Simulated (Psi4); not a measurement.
**C2H4Cl2 (1,1-dichloroethane): B3LYP/6-31G(d) (Cartesian functions)**

Aim: the vertical ionisation energy of C2H4Cl2 (1,1-dichloroethane) at B3LYP/6-31G* (Cartesian functions), from 2 runs. 

Program for the calculation: Psi4 1.11.

1 further run of the same task is left out (set aside as unsound or not needed).

**The experiment to reproduce.**

NIST CCCBDB quotes, for the gas: dipole moment 2.06 D.

The results are compared with them further down.

**1. The system as given**

The species is C2H4Cl2 (8 atoms), meant as a singlet with charge 0. As SMILES, `CC(Cl)Cl`. The coordinates come from a PBE0-D4/def2-TZVP relaxation.

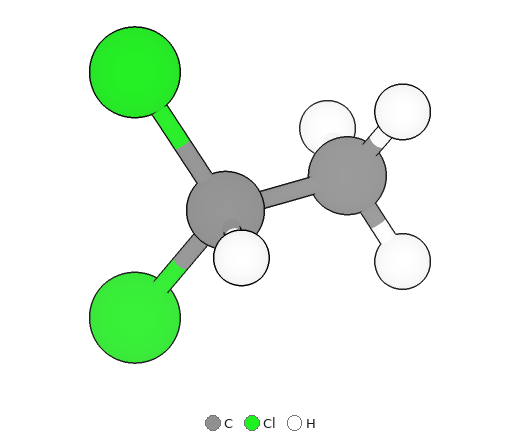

Viewed from a chosen angle; carbon grey, chlorine green, hydrogen white.

**2. Energy and gradient at B3LYP/6-31G(d) (Cartesian functions)**

The input, run.py:

```python
import psi4

psi4.set_memory(2200000000)
psi4.set_num_threads(1)
psi4.core.set_output_file('c2h4cl2.out', False)

m = psi4.geometry("""
0 1
C      0.213020     0.798120    -0.002120
C     -0.185930    -0.645420     0.131760
Cl     1.107800    -1.715690    -0.450970
Cl    -1.697540    -0.967710    -0.745710
H      0.389570     1.047800    -1.048450
H     -0.583060     1.435840     0.385990
H      1.127130     0.979860     0.565730
H     -0.370980    -0.932790     1.163760
symmetry c1
no_reorient
no_com
""")

options = {'basis': '6-31G*', 'puream': False, 'e_convergence': 1e-09, 'd_convergence': 1e-08, 'scf_type': 'pk', 'dft_radial_points': 99, 'dft_spherical_points': 590}
psi4.set_options(options)

E, wfn = psi4.gradient('b3lyp', molecule=m, return_wfn=True)
psi4.oeprop(wfn, 'MULLIKEN_CHARGES', 'QUADRUPOLE', 'MAYER_INDICES', title='B3LYP')
print('gradient / Eh bohr^-1')
print(E.np.round(6))
print(f'energy = {wfn.energy():.10f} Eh')
```

On the command line:

```console
python run.py
```

c2h4cl2.out:

```text
[...]
  Running in c1 symmetry.
[...]
  Nuclear repulsion =  209.822857765772625
[...]
  Multiplicity = 1
[...]
  Nalpha       = 25
  Nbeta        = 25
[...]
    Number of basis functions: 76
[...]
   @RKS iter   1:  -998.86096822248146   -9.57584e-02   7.21621e-03 ADIIS/DIIS
[...]
   @RKS iter  11:  -999.01554568476661   -3.41061e-13   1.20706e-09 DIIS
[...]
    Orbital Energies [Eh]
    ---------------------
    Doubly Occupied:
       1A   -101.549719     2A   -101.549718     3A    -10.312301
       4A    -10.207726     5A     -9.467170     6A     -9.467161
       7A     -7.231262     8A     -7.231239     9A     -7.221159
      10A     -7.221158    11A     -7.220913    12A     -7.220905
      13A     -0.914738    14A     -0.825281    15A     -0.752834
      16A     -0.620950    17A     -0.499687    18A     -0.475526
      19A     -0.446709    20A     -0.400828    21A     -0.399310
      22A     -0.329618    23A     -0.321604    24A     -0.305285
      25A     -0.303229
[...]
  @RKS Final Energy:  -999.01554568476661
   => Energetics <=
    Nuclear Repulsion Energy =            209.8228577657726248
    One-Electron Energy =               -1793.1714913209707447
    Two-Electron Energy =                 639.8300811857446888
    DFT Exchange-Correlation Energy =     -55.4969933153130981
    Empirical Dispersion Energy =           0.0000000000000000
    VV10 Nonlocal Energy =                  0.0000000000000000
    Total Energy =                       -999.0155456847666073
[...]
  -Total Gradient:
     Atom            X                  Y                   Z
    ------   -----------------  -----------------  -----------------
       1       -0.001416365857    -0.005368855553    -0.000209572663
       2        0.000585768798    -0.000959113535    -0.008002557795
       3       -0.011009409368     0.008455108409     0.003775201382
       4        0.012772107719     0.002114850612     0.006274532005
       5       -0.000463408132    -0.001045677391     0.001767326665
       6        0.001109667116    -0.001709753148    -0.000774235778
       7       -0.001628391944    -0.000977557708    -0.001059991068
       8        0.000051778313    -0.000499481950    -0.001763170046
[...]
 Multipole Moments:
 ------------------------------------------------------------------------------------
     Multipole            Electronic (a.u.)      Nuclear  (a.u.)        Total (a.u.)
 ------------------------------------------------------------------------------------
 L = 1.  Multiply by 2.5417464519 to convert [e a0] to [Debye]
 Dipole X            :         17.6919175          -17.5751711            0.1167464
 Dipole Y            :         80.3430587          -79.6914326            0.6516261
 Dipole Z            :         35.4999549          -34.9574578            0.5424971
 Magnitude           :                                                    0.8558910
 L = 2.  Multiply by 1.3450342976 to convert [e a0^2] to [Debye ang]
 Quadrupole XX       :       -287.9088737          257.9384626          -29.9704111
 Quadrupole XY       :          5.9856465           -5.7956837            0.1899628
[...]
  Mulliken Charges: (a.u.)
   Center  Symbol    Alpha    Beta     Spin     Total
       1     C     3.21560  3.21560  0.00000 -0.43121
       2     C     3.15469  3.15469  0.00000 -0.30938
       3    CL     8.51022  8.51022  0.00000 -0.02044
       4    CL     8.51022  8.51022  0.00000 -0.02044
       5     H     0.40515  0.40515  0.00000  0.18970
       6     H     0.41070  0.41070  0.00000  0.17860
       7     H     0.41070  0.41070  0.00000  0.17860
       8     H     0.38271  0.38271  0.00000  0.23457
   Total alpha = 25.00000, Total beta = 25.00000, Total charge = -0.00000
[...]
```

Standard output:

```text
gradient / Eh bohr^-1
[[-1.4160e-03 -5.3690e-03 -2.1000e-04]
 [ 5.8600e-04 -9.5900e-04 -8.0030e-03]
 [-1.1009e-02  8.4550e-03  3.7750e-03]
 [ 1.2772e-02  2.1150e-03  6.2750e-03]
 [-4.6300e-04 -1.0460e-03  1.7670e-03]
 [ 1.1100e-03 -1.7100e-03 -7.7400e-04]
 [-1.6280e-03 -9.7800e-04 -1.0600e-03]
 [ 5.2000e-05 -4.9900e-04 -1.7630e-03]]
energy = -999.0155456848 Eh
```

Wall time 23 s (1 thread of Intel Xeon Platinum 8259CL at 2.50GHz (Skylake/Cascade Lake), shared host); peak memory 1.1 GiB.

**3. The doublet cation: the energy at UB3LYP/6-31G(d) (Cartesian functions)**

The input, c2h4cl2.xyz:

```xyz
8
C2H4Cl2
C      0.213020     0.798120    -0.002120
C     -0.185930    -0.645420     0.131760
Cl     1.107800    -1.715690    -0.450970
Cl    -1.697540    -0.967710    -0.745710
H      0.389570     1.047800    -1.048450
H     -0.583060     1.435840     0.385990
H      1.127130     0.979860     0.565730
H     -0.370980    -0.932790     1.163760
```

The input, calc.py:

```python
import psi4

psi4.set_memory('2200 MB')
psi4.set_num_threads(1)
psi4.set_output_file('output.dat', False)

with open('c2h4cl2.xyz') as f:
    atoms = ''.join(f.readlines()[2:])
molecule = psi4.geometry('1 2\n' + atoms + 'symmetry c1')

psi4.set_options({
    'basis': '6-31G*',
    'reference': 'uks',
    'puream': False,
    'e_convergence': 1e-09,
    'd_convergence': 1e-08,
    'scf_type': 'pk',
    'dft_radial_points': 99,
    'dft_spherical_points': 590,
    'maxiter': 100,
})

energy_value, wavefunction = psi4.energy('b3lyp', return_wfn=True)
psi4.oeprop(wavefunction, 'MULLIKEN_CHARGES', 'WIBERG_LOWDIN_INDICES', 'MAYER_INDICES')
print(f'b3lyp energy: {energy_value:.10f} Eh')
for k, v in sorted(psi4.core.scalar_variables().items()):
    print(f'{k:45s} {v:18.10f}')
```

On the command line:

```console
python calc.py
```

output.dat, cut to the lines that bear on the results:

```text
[...]
  Running in c1 symmetry.
[...]
  Nuclear repulsion =  209.822857765772625
[...]
  Multiplicity = 2
[...]
  Nalpha       = 25
  Nbeta        = 24
[...]
    Number of basis functions: 76
[...]
   @UKS iter   1:  -998.47279354302430    2.92416e-01   7.00870e-03 ADIIS/DIIS
[...]
   @UKS iter  17:  -998.61566395195086   -4.32010e-12   8.54090e-09 DIIS
[...]
   @S^2 Observed:                7.540938136E-01
[...]
  @UKS Final Energy:  -998.61566395195086
   => Energetics <=
    Nuclear Repulsion Energy =            209.8228577657726248
    One-Electron Energy =               -1780.1456116604081217
    Two-Electron Energy =                 626.9118827956158384
    DFT Exchange-Correlation Energy =     -55.2047928529312131
    Empirical Dispersion Energy =           0.0000000000000000
    VV10 Nonlocal Energy =                  0.0000000000000000
    Total Energy =                       -998.6156639519508644
[...]
 Multipole Moments:
 ------------------------------------------------------------------------------------
     Multipole            Electronic (a.u.)      Nuclear  (a.u.)        Total (a.u.)
 ------------------------------------------------------------------------------------
 L = 1.  Multiply by 2.5417464519 to convert [e a0] to [Debye]
 Dipole X            :         -1.3778873            1.4538219            0.0759346
 Dipole Y            :         -6.1051902            6.5811276            0.4759374
 Dipole Z            :         -2.3787761            2.8639390            0.4851630
 Magnitude           :                                                    0.6838608
[...]
  Mulliken Charges: (a.u.)
   Center  Symbol    Alpha    Beta     Spin     Total
       1     C     3.24408  3.22736  0.01672 -0.47144
       2     C     3.18606  3.22533 -0.03927 -0.41139
       3    CL     8.54441  8.04099  0.50342  0.41460
       4    CL     8.54441  8.04099  0.50342  0.41459
       5     H     0.37968  0.38062 -0.00095  0.23970
       6     H     0.38016  0.37190  0.00826  0.24793
       7     H     0.38016  0.37191  0.00826  0.24793
       8     H     0.34103  0.34089  0.00014  0.31808
   Total alpha = 25.00000, Total beta = 24.00000, Total charge =  1.00000
[...]
```

Standard output:

```text
b3lyp energy: -998.6156639520 Eh
CURRENT ENERGY                                   -998.6156639520
CURRENT REFERENCE ENERGY                         -998.6156639520
DD SOLVATION ENERGY                                 0.0000000000
DFT FUNCTIONAL TOTAL ENERGY                      -998.6156639520
DFT TOTAL ENERGY                                 -998.6156639520
DFT VV10 ENERGY                                     0.0000000000
DFT XC ENERGY                                     -55.2047928529
GRID ELECTRONS ALPHA                               25.0000003704
GRID ELECTRONS BETA                                24.0000003835
GRID ELECTRONS TOTAL                               49.0000007539
NUCLEAR REPULSION ENERGY                          209.8228577658
ONE-ELECTRON ENERGY                             -1780.1456116604
PCM POLARIZATION ENERGY                             0.0000000000
PE ENERGY                                           0.0000000000
SCF ITERATION ENERGY                             -998.6156639520
SCF ITERATIONS                                     17.0000000000
SCF TOTAL ENERGY                                 -998.6156639520
TWO-ELECTRON ENERGY                               626.9118827956
XC GRID RADIAL POINTS                              99.0000000000
XC GRID SPHERICAL POINTS                          590.0000000000
XC GRID TOTAL POINTS                           433252.0000000000
```

It took 39 s on 1 thread of Intel Xeon Platinum 8259CL at 2.50GHz (Skylake/Cascade Lake), shared host; peak memory 1.1 GiB.

**4. Summary of results**

Level: B3LYP/6-31G* (Cartesian functions).

```
                                          quantity          value
                     singlet C2H4Cl2: total energy  -999.01555 Eh
                    singlet C2H4Cl2: dipole moment         2.18 D
                      singlet C2H4Cl2: HOMO energy       -8.25 eV
                      singlet C2H4Cl2: LUMO energy       -0.02 eV
                    singlet C2H4Cl2: HOMO–LUMO gap        8.23 eV
         singlet C2H4Cl2: largest force on an atom     0.740 eV/Å
                      doublet cation: total energy  -998.61566 Eh
doublet cation: HOMO energy (highest over α and β)      -14.95 eV
 doublet cation: LUMO energy (lowest over α and β)      -13.50 eV
                              doublet cation: ⟨S²⟩          0.754
vertical ionisation energy (to the doublet cation)      10.881 eV
```

What this shows: The vertical ionisation energy comes to 10.88 eV (1050 kJ/mol). The largest force (singlet C2H4Cl2) is 0.74 eV/Å: the shape isn't a stationary point for this species at this level. −ε(HOMO) before ionisation, 8.25 eV, is 2.63 eV below this ionisation energy. At B3LYP/6-31G*: The measured dipole moment is 2.06 D (NIST CCCBDB); the computed value is 0.12 D (6 %) too high. Mulliken charges (doublet cation) run from -0.47 on C1 to +0.41 on Cl3; they depend strongly on the basis.
